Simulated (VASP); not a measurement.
# Ta2O5: X-ray absorption with a core hole

Aim: an X-ray absorption edge of Ta2O5 by the supercell core-hole method. The cell has space group P2/m, a computed entry that need not be the common form of this compound. The start is a computed cell from the Materials Project.

Program: VASP 6.6.1. Level of theory: r2SCAN; plane waves and PAW (Ta_pv, O), in the first sound run; inputs show where later runs differ. Results are calculated unless marked as measured.

**1. The host crystal**

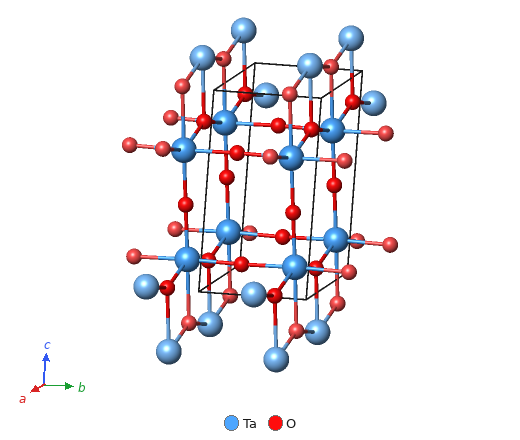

The cell as given, slightly off an axis (tantalum blue, oxygen red). 2×1×1 cells are drawn. Some periodic images of atoms are drawn too.

As a file:

```xyz
7
Lattice="3.8414 0.0000 0.0000 0.0000 3.8627 0.0000 -1.8189 0.0000 6.5290" Properties=species:S:1:pos:R:3 pbc="T T T"
Ta    1.0558    0.0000    5.1665
Ta    0.9667    0.0000    1.3625
O     1.0914    1.9314    5.2123
O     0.9311    1.9314    1.3167
O    -0.8547    0.0000    5.6843
O     2.8771    0.0000    0.8447
O     1.0112    0.0000    3.2645
```

**2. Relaxation**

The atoms are relaxed first inside the given cell, which is kept (ISIF = 2), since local probes depend on the positions.

File INCAR:

```
SYSTEM = Ta2O5
PREC = Accurate
ENCUT = 520
EDIFF = 1E-06
NELM = 100
ISMEAR = 0
SIGMA = 0.05
LREAL = .FALSE.
ALGO = Normal
METAGGA = R2SCAN
LASPH = .TRUE.
NBANDS = 33
LWAVE = .FALSE.
LCHARG = .FALSE.
KPAR = 8
IBRION = 2
NSW = 60
ISIF = 2
EDIFFG = -0.01
```

File POSCAR:

```
Ta2O5
1.0
    3.8414080139      0.0000000000      0.0000000000
    0.0000000000      3.8627157500      0.0000000000
   -1.8189421445      0.0000000000      6.5289594201
Ta O
2 5
Direct
    0.6495307300      0.0000000000      0.7913145300
    0.3504692700      0.0000000000      0.2086854700
    0.6621243000      0.5000000000      0.7983292900
    0.3378757000      0.5000000000      0.2016707100
    0.1897605700      0.0000000000      0.8706212500
    0.8102394300      0.0000000000      0.1293787500
    0.5000000000      0.0000000000      0.5000000000
```

File KPOINTS:

```
Automatic mesh
0
Gamma
6 5 3
0 0 0
```

Potentials, in the order of the species: Ta_pv and O (PBE family, release 64).

The run is started by

```
mpirun -np 8 vasp_std
```

Output:

```text
[banner, memory and clock lines left out]
running    8 mpi-ranks, on    1 nodes
 distrk:  each k-point on    1 cores,    8 groups
 distr:  one band on    1 cores,    1 groups

 POSCAR found type information on POSCAR TaO
 POSCAR found :  2 types and       7 ions
|                                                                             |
|           W    W    AA    RRRRR   N    N  II  N    N   GGGG   !!!           |
|           W    W   A  A   R    R  NN   N  II  NN   N  G    G  !!!           |
|           W    W  A    A  R    R  N N  N  II  N N  N  G       !!!           |
|           W WW W  AAAAAA  RRRRR   N  N N  II  N  N N  G  GGG   !            |
|           WW  WW  A    A  R   R   N   NN  II  N   NN  G    G                |
|           W    W  A    A  R    R  N    N  II  N    N   GGGG   !!!           |
|                                                                             |
|     For optimal performance we recommend to set                             |
|       NCORE = 2 up to number-of-cores-per-socket                            |
|     NCORE specifies how many cores store one orbital (NPAR=cpu/NCORE).      |
|     This setting can greatly improve the performance of VASP for DFT.       |
|     The default, NCORE=1 might be grossly inefficient on modern             |
|     multi-core architectures or massively parallel machines. Do your        |
|     Unfortunately you need to use the default for GW and RPA                |
|     calculations (for HF NCORE is supported but not extensively tested      |
|     yet).                                                                   |
|                                                                             |

|                                                                             |
|               ----> ADVICE to this user running VASP <----                  |
|                                                                             |
|     You enforced a specific xc type in the INCAR file but a different       |
|     [... a line on the potential file left out ...]
|     I HOPE YOU KNOW WHAT YOU ARE DOING!                                     |
|                                                                             |

 LDA part: xc-table for (None), standard interpolation
 POSCAR, INCAR and KPOINTS ok, starting setup
 FFT: planning ... GRIDC
 FFT: planning ... GRID_SOFT
 FFT: planning ... GRID
 WAVECAR not read
 entering main loop
       N       E                     dE             d eps       ncg     rms          rms(c)
DAV:   1     0.379753969786E+03    0.37975E+03   -0.30097E+04  1980   0.159E+03
DAV:   2    -0.148358640413E+03   -0.52811E+03   -0.51558E+03  2486   0.436E+02
DAV:   3    -0.179297255634E+03   -0.30939E+02   -0.30823E+02  2354   0.110E+02
DAV:   4    -0.179717040472E+03   -0.41978E+00   -0.41915E+00  2382   0.140E+01
DAV:   5    -0.179724096372E+03   -0.70559E-02   -0.70509E-02  2389   0.172E+00    0.509E+01
DAV:   6    -0.147952461184E+03    0.31772E+02   -0.47336E+01  2400   0.498E+01    0.185E+01
DAV:   7    -0.148477431112E+03   -0.52497E+00   -0.21428E+00  2470   0.953E+00    0.977E+00
DAV:   8    -0.148550987926E+03   -0.73557E-01   -0.45507E-01  2259   0.485E+00    0.155E+00
DAV:   9    -0.148529478372E+03    0.21510E-01   -0.10716E-01  2351   0.195E+00    0.500E-01
DAV:  10    -0.148531531471E+03   -0.20531E-02   -0.88568E-03  2345   0.666E-01    0.305E-01
DAV:  11    -0.148532034488E+03   -0.50302E-03   -0.14950E-03  2351   0.289E-01    0.190E-01
DAV:  12    -0.148531862766E+03    0.17172E-03   -0.11711E-03  2242   0.197E-01    0.211E-02
DAV:  13    -0.148531866257E+03   -0.34911E-05   -0.99979E-05  2494   0.627E-02    0.143E-02
DAV:  14    -0.148531868663E+03   -0.24064E-05   -0.78484E-06  2513   0.219E-02    0.602E-03
DAV:  15    -0.148531870400E+03   -0.17370E-05   -0.35552E-06  2181   0.110E-02    0.210E-03
DAV:  16    -0.148531870678E+03   -0.27841E-06   -0.14482E-07  1189   0.298E-03
   1 F= -.14853187E+03 E0= -.14853187E+03  d E =-.148532E+03
 curvature:   0.00 expect dE= 0.000E+00 dE for cont linesearch  0.000E+00
 trial: gam= 0.00000 g(F)=  0.889E-04 g(S)=  0.000E+00 ort = 0.000E+00 (trialstep = 0.100E+01)
 search vector abs. value=  0.889E-04
 bond charge predicted
       N       E                     dE             d eps       ncg     rms          rms(c)
DAV:   1    -0.148531792243E+03    0.78157E-04   -0.15851E-02  1990   0.911E-01    0.306E-02
DAV:   2    -0.148531936731E+03   -0.14449E-03   -0.13123E-03  2007   0.227E-01    0.173E-02
DAV:   3    -0.148531938406E+03   -0.16748E-05   -0.17152E-05  2577   0.278E-02    0.993E-03
DAV:   4    -0.148531938487E+03   -0.81686E-07   -0.22316E-06  1627   0.113E-02
   2 F= -.14853194E+03 E0= -.14853194E+03  d E =-.678090E-04
[... from here on, the cycles between the ionic steps are left out ...]
   3 F= -.14853196E+03 E0= -.14853196E+03  d E =-.921611E-04
   4 F= -.14853200E+03 E0= -.14853200E+03  d E =-.347747E-04
   5 F= -.14853201E+03 E0= -.14853201E+03  d E =-.446327E-04
   6 F= -.14853200E+03 E0= -.14853200E+03  d E =-.383917E-04
   7 F= -.14853201E+03 E0= -.14853201E+03  d E =-.464194E-04
   8 F= -.14853201E+03 E0= -.14853201E+03  d E =-.448824E-04
   9 F= -.14853201E+03 E0= -.14853201E+03  d E =-.463414E-04
 curvature:  -0.24 expect dE=-0.828E-05 dE for cont linesearch -0.260E-10
 trial: gam= 0.26463 g(F)=  0.348E-04 g(S)=  0.000E+00 ort =-0.166E-06 (trialstep = 0.530E+00)
 search vector abs. value=  0.524E-04
 bond charge predicted
       N       E                     dE             d eps       ncg     rms          rms(c)
DAV:   1    -0.148532016646E+03   -0.74860E-05   -0.39502E-03  1980   0.397E-01    0.129E-02
DAV:   2    -0.148532020635E+03   -0.39896E-05   -0.94612E-05  2182   0.637E-02    0.680E-03
DAV:   3    -0.148532020159E+03    0.47601E-06   -0.18628E-06  1966   0.961E-03
  10 F= -.14853202E+03 E0= -.14853202E+03  d E =-.109783E-04
 trial-energy change:   -0.000011  1 .order   -0.000009   -0.000018   -0.000001
 step:   0.5456(harm=  0.5456)  dis= 0.00045  next Energy=  -148.532019 (dE=-0.949E-05)
 reached required accuracy - stopping structural energy minimisation
```

Elapsed: 8.8 min, on 8 MPI ranks of AMD EPYC 7R43, shared host; peak memory 1.9 GiB; 70 min of CPU time.

The logs omit lines about the potential files and the build; timing stands in the text.

From OUTCAR (step 2):

```text
ion  position               nearest neighbor table
   1  0.650  0.000  0.791-   7 1.90   3 1.93   3 1.93   5 1.98   5 2.00   6 2.21   2 3.33   2 3.34

  LATTYP: Found a simple monoclinic cell.
 ALAT       =     3.8414080139
 B/A-ratio  =     1.0055468557
 C/A-ratio  =     1.7643530617
 COS(beta)  =    -0.2683755528

 Subroutine GETGRP returns: Found  4 space group operations
 (whereof  4 operations were pure point group operations)

The static configuration has the point symmetry C_2h.

 Found     30 irreducible k-points:

   k-points           NKPTS =     30   k-points in BZ     NKDIM =     30   number of bands    NBANDS=     33

   dimension x,y,z NGX =    30 NGY =   30 NGZ =   50
   dimension x,y,z NGXF=    60 NGYF=   60 NGZF=  100

   ENCUT  =  520.0 eV  38.22 Ry    6.18 a.u.   7.14  7.18 12.60*2*pi/ulx,y,z

   NELECT =      52.0000    total number of electrons

 k-points in reciprocal lattice and weights: Automatic mesh
   0.00000000  0.00000000  0.00000000       0.011
   0.16666667  0.00000000  0.00000000       0.022
   0.33333333  0.00000000  0.00000000       0.022
   0.50000000  0.00000000  0.00000000       0.011
   0.00000000  0.20000000  0.00000000       0.022
   0.16666667  0.20000000  0.00000000       0.044
   0.33333333  0.20000000  0.00000000       0.044
   0.50000000  0.20000000  0.00000000       0.022
   0.00000000  0.40000000  0.00000000       0.022
[...]
-0.33333333  0.40000000  0.33333333       0.044
  -0.16666667  0.40000000  0.33333333       0.044

 average (electrostatic) potential at core
       1 -47.7086       2 -47.7086       3 -76.3073       4 -76.3073       5 -77.2515
       6 -77.2515       7 -77.2902

 E-fermi :   0.8629

 k-point     1 :       0.0000    0.0000    0.0000
  band No.  band energies     occupation
    ...
     22      -0.4301      2.00000
     23      -0.3630      2.00000
     24      -0.1909      2.00000
     25      -0.0419      2.00000
     26       0.0281      2.00000
     27       3.3439      0.00000
     28       3.7243      0.00000
     29       3.8659      0.00000
     30       5.4097      0.00000
     31       5.4371      0.00000
    ...

 k-point     2 :       0.1667    0.0000    0.0000
  band No.  band energies     occupation
    ...
     22      -0.5662      2.00000
     23      -0.5367      2.00000
     24      -0.2024      2.00000
     25      -0.1578      2.00000
     26      -0.1188      2.00000
     27       3.7421      0.00000
     28       3.9990      0.00000
     29       4.1565      0.00000
     30       4.5464      0.00000
     31       5.5979      0.00000
    ...

 k-point     3 :       0.3333    0.0000    0.0000
  band No.  band energies     occupation
    ...
     22      -0.7968      2.00000
     23      -0.6658      2.00000
     24      -0.4551      2.00000
     25      -0.3222      2.00000
     26      -0.0910      2.00000
     27       3.6352      0.00000
     28       4.0917      0.00000
     29       4.8010      0.00000
     30       5.1432      0.00000
     31       5.8200      0.00000
    ...

  Total        0.2123780      0.1462473      0.1090678      0.0000000      0.0000000     -0.0954116
  in kB        3.5123106      2.4186405      1.8037650      0.0000000      0.0000000     -1.5779186
  external PRESSURE =       2.5782387 kB  Pullay stress =       0.0000000 kB

  energy-cutoff  :      520.00
  volume of cell :       96.88
      direct lattice vectors                 reciprocal lattice vectors
     3.841408014  0.000000000  0.000000000     0.260321215  0.000000000  0.072524456
     0.000000000  3.862715750  0.000000000     0.000000000  0.258885216  0.000000000
    -1.818942145  0.000000000  6.528959420     0.000000000  0.000000000  0.153163764

 POSITION                                       TOTAL-FORCE (eV/Angst)
 -----------------------------------------------------------------------------------
      1.05158      0.00000      5.16638         0.004712     -0.000000     -0.001285
      0.97088      0.00000      1.36258        -0.004712     -0.000000      0.001285
      1.08965      1.93136      5.21428        -0.004459     -0.000000      0.002776
      0.93281      1.93136      1.31468         0.004459      0.000000     -0.002776
     -0.85634      0.00000      5.68309         0.003925     -0.000000      0.002979
      2.87881      0.00000      0.84587        -0.003925     -0.000000     -0.002979
      1.01123      0.00000      3.26448        -0.000000     -0.000000      0.000000
 -----------------------------------------------------------------------------------
    total drift:                               -0.000000     -0.000000      0.000000

  FREE ENERGIE OF THE ION-ELECTRON SYSTEM (eV)
  ---------------------------------------------------
  free  energy   TOTEN  =      -148.5320201591 eV

  energy  without entropy=     -148.5320201591  energy(sigma->0) =     -148.53202016

 reached required accuracy - stopping structural energy minimisation

[... 3 further parts left out ...]
```

CONTCAR:

```
Ta2O5
   1.00000000000000
     3.8414080139000002    0.0000000000000000    0.0000000000000000
     0.0000000000000000    3.8627157500000000    0.0000000000000000
    -1.8189421445000000    0.0000000000000000    6.5289594200999996
  Ta              O
     2     5
Direct
     0.6484382704374040    0.0000000000000000    0.7913025272132310
     0.3515617295625961    0.0000000000000000    0.2086974727867691
     0.6618227415392982    0.5000000000000000    0.7986388678641548
     0.3381772584607017    0.5000000000000000    0.2013611321358452
     0.1892395565136945    0.0000000000000000    0.8704431881943682
     0.8107604434863056    0.0000000000000000    0.1295568118056319
     0.5000000000000000    0.0000000000000000    0.5000000000000000
```

The PAW data sets were made with PBE, which is usual practice but a small mismatch for other functionals. The run keeps the 4 symmetry operations of its start, so it cannot find a distortion of lower symmetry.

No atom moved by 0.005 Å in the relaxation.

Numbers from this step:

| Item | Value |
| --- | --- |
| free energy (TOTEN) | -148.5320 eV |
| Fermi energy | 0.8629 eV |
| pressure | 0.2578 GPa |

At r2SCAN, with these data sets, the largest force is down to 0.0053 eV/Å.

(Part 1 of 5 ends here.)

[Lines on the potential files, build, host, timing and source positions are cut from VASP's logs without a mark.]

[Logs are printed without paths, hosts, clocks, repeated set-up lines and the standing remarks that a program may print on its own settings, such as how far it seeks lower states.]

[Hosts, paths, dates, database ids (printed as entryN), source tags and the programs' standing remarks are cut or masked in the printed files.]
